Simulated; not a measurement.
# FeSi: what the fields show

```yaml
crystal:
  lattice:
    - [2.73167, 0.00000, 0.00000]
    - [0.00000, 2.73167, 0.00000]
    - [0.00000, 0.00000, 2.73167]
  atoms:
    - { symbol: Si, position: [0.00000, 0.00000, 0.00000] }
    - { symbol: Fe, position: [0.50000, 0.50000, 0.50000] }
```

Space group Pm-3m; computed without spin polarisation.

The calculation used DFT PBEsol, scalar-relativistic, plane waves, PAW.

The density is the valence pseudo-density of a PAW calculation; it isn't the true density close to the nuclei.

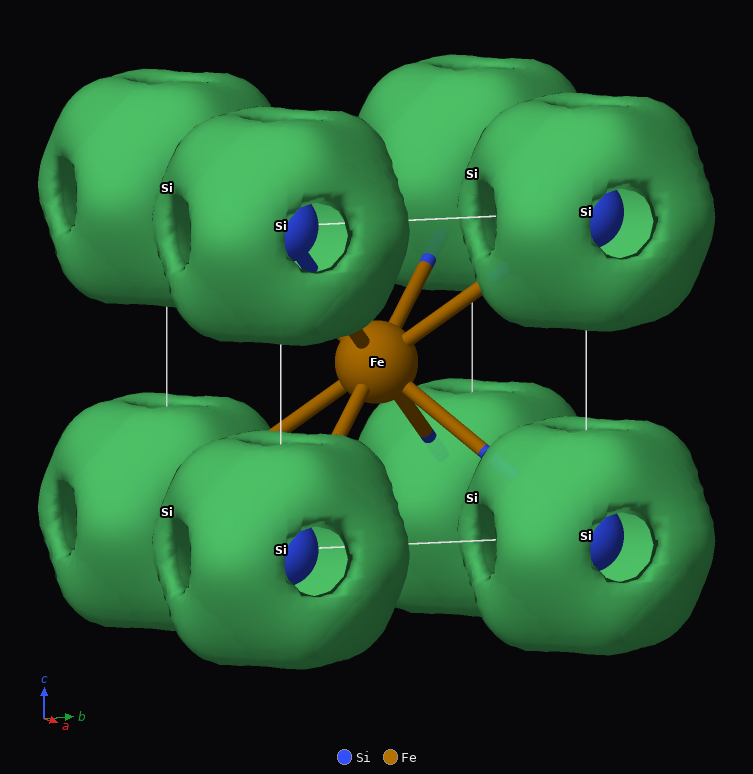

Figure 1. Isosurface of the electron localisation function at 0.55 (green), seen slightly off an axis. Core shells and regions of very low density are left out. Sticks mark near contacts.

Identify the bonds, lone pairs and shells in this picture.

The surface consists of one region wrapped around Si (its valence shell), counted in one cell of 2 atoms. Any copies at cell faces, edges or corners count once. Profiles from the grid: Fe–Si (2.37 Å): the ELF peaks at about 0.60 in the valence shell of Si, 0.9 Å from its nucleus, and is about 0.45 at the midpoint.

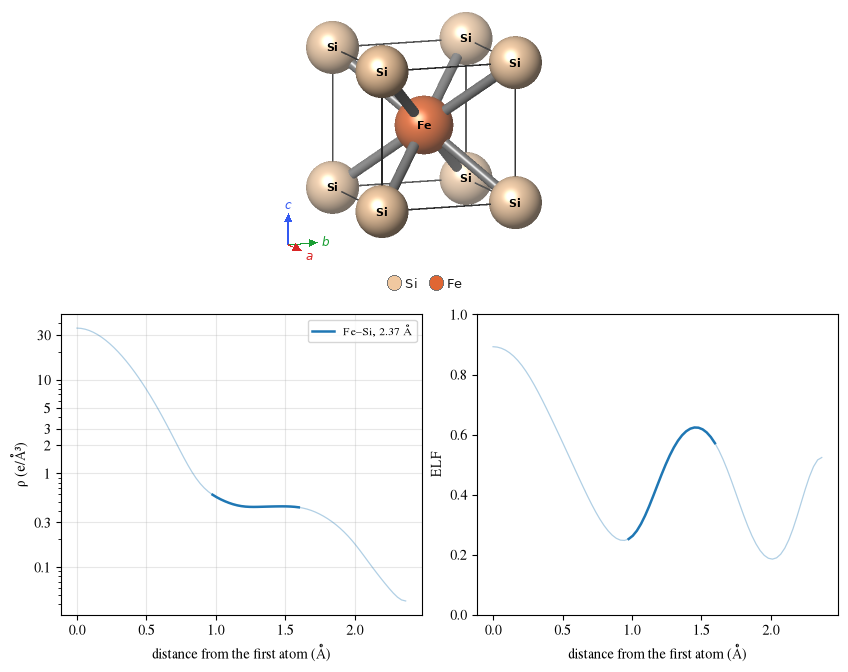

Figure 2. Valence pseudo-density and electron localisation function along straight lines between neighbouring atoms. Thin, pale parts lie inside the atomic spheres. The structure is drawn too.

What can be read from the curves?

Fe–Si (2.37 Å): ρ at the midpoint is about 0.45 e/Å³; the ELF peaks at about 0.60 in the valence shell of Si, 0.9 Å from its nucleus, and is about 0.45 at the midpoint.

Metal or insulator at this level of theory?

It is gapless in this calculation (a metal or semimetal).

Cost: the PBEsol cell relaxation behind this (2 atoms in its input) took 7.8 s (wall time) on one thread of Arm Neoverse V1, with a peak memory of 0.34 GiB. Command: `dft run input.yaml --threads 1 --pin off --max-ram 2560MiB --backend cpu --events-out ev --progress --plain --runs-dir out`. The host was shared, so the time is rough. The program was a development build.
